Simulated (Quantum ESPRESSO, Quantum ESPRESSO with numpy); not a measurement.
## ZrO2: Seebeck coefficient, 900 K against p-type doping, fitted and tested on a withheld row

System: ZrO2, 4 Zr and 8 O in the cell, space group Pnma. Cell as run: a = 7.647, b = 3.424, c = 5.394 Å, angles 90.0, 90.0, 90.0°, 12 atoms. From the study “ZrO2: band edges, effective masses and transport”.

Method: DFT PBEsol, scalar-relativistic, plane waves, GBRV ultrasoft pseudopotentials (Quantum ESPRESSO 7.5). Settings shared by all rows: cutoff 45 Ry. At 300 K and 1e18 cm⁻³ the electrons give a Lorenz number of 2.74e-8 V²/K², against 1.86e-8 for one parabolic band: non-parabolic or further bands raise it, and so does an edge that the interpolation resolves poorly, so the value is rough. Semilocal functionals usually give gaps that are too small, and light masses that are too light along with them. Spin–orbit coupling is left out, which can shift and split bands of the heavier elements.

Mean of the diagonal.

Results; the value marked ? is withheld:

```csv
p-type doping (cm⁻³),"Seebeck coefficient, 900 K (μV/K)"
1.000e17,1031.3
1.000e18,?
3.000e18,738.2
1.000e19,634.6
3.000e19,540.1
1.000e20,436.9
3.000e20,344.0
1.000e21,245.7
```

Choose a law, fit it, and give the withheld Seebeck coefficient, 900 K (p-type doping = 1.000e18 cm⁻³).

**Law.** For a non-degenerate semiconductor the Seebeck coefficient moves by (k/e) ln 10 = 198 μV/K for each decade of carriers, a straight line in log10 n. Only rows with |S| over 200 μV/K (a picked bound, near the onset of degeneracy) and past any maximum of |S| are used. In symbols, S = c0 + c1 log10 n, with Seebeck coefficient, 900 K in μV/K.

**Fit.** Least squares on 7 rows: the means are 19.3473 for log10 n and 567.257 for the value; the sums about the means are Sxx = 10.8383 and Sxy = -2133.67. So c1 = Sxy/Sxx = -196.863 and c0 = 567.257 − c1 × 19.3473 = 4376.02.

```
p-type doping (cm⁻³)  log10 n  computed      fit  computed − fit
            1.000e17       17    1031.3  1029.35            1.95
            3.000e18   18.477     738.2   738.58           -0.38
            1.000e19       19     634.6   635.62           -1.02
            3.000e19   19.477     540.1   541.72           -1.62
            1.000e20       20     436.9   438.76           -1.86
            3.000e20   20.477     344.0   344.86           -0.86
            1.000e21       21     245.7   241.90            3.80
```

The slope is -197 μV/K a decade, 99 % of the non-degenerate 198.

**Prediction.** At p-type doping = 1.000e18 cm⁻³, log10 n = 18, so the law predicts 832.49 μV/K. The computed value is 832.9 μV/K, 0.41 above the prediction (under 0.1 % of it). The row lies between fitted rows, so this is an interpolation. The miss is smaller than the rms residual of the fit, 1.94.

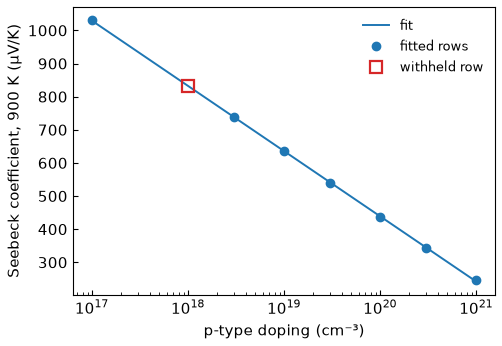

The rows, the fitted law and the withheld row.

Wall times in the study that this comes from, which may hold more runs than are used here (Quantum ESPRESSO's pw.x, PBEsol, ZrO2, 12 atoms, cutoff 45 Ry), all on 4 MPI ranks of Arm Neoverse V1, shared host:

| run | k-mesh | dense mesh | runs | wall time |
| --- | --- | --- | --- | --- |
| SCF | 4×6×4 | – | 2 | 79 s to 1.8 min each |
| cell relaxation | 4×6×4 | – | 1 | 17 min |
| states at fixed density | 6×12×8 | 6×12×8 | 1 | 2.9 min |
| bands at fixed density | – | – | 4 | 75 s to 4.3 min each |

Each time is that of one step. Some steps read the files of earlier runs, which need not all be listed here.

[Launcher and loader lines and one remark on files are left out of these logs.]

[Logs are printed without paths, hosts, clocks, repeated set-up lines and the standing remarks that a program may print on its own settings, such as how far it seeks lower states.]

[Hosts, paths, dates, database ids (printed as entryN), source tags and the programs' standing remarks are cut or masked in the printed files.]
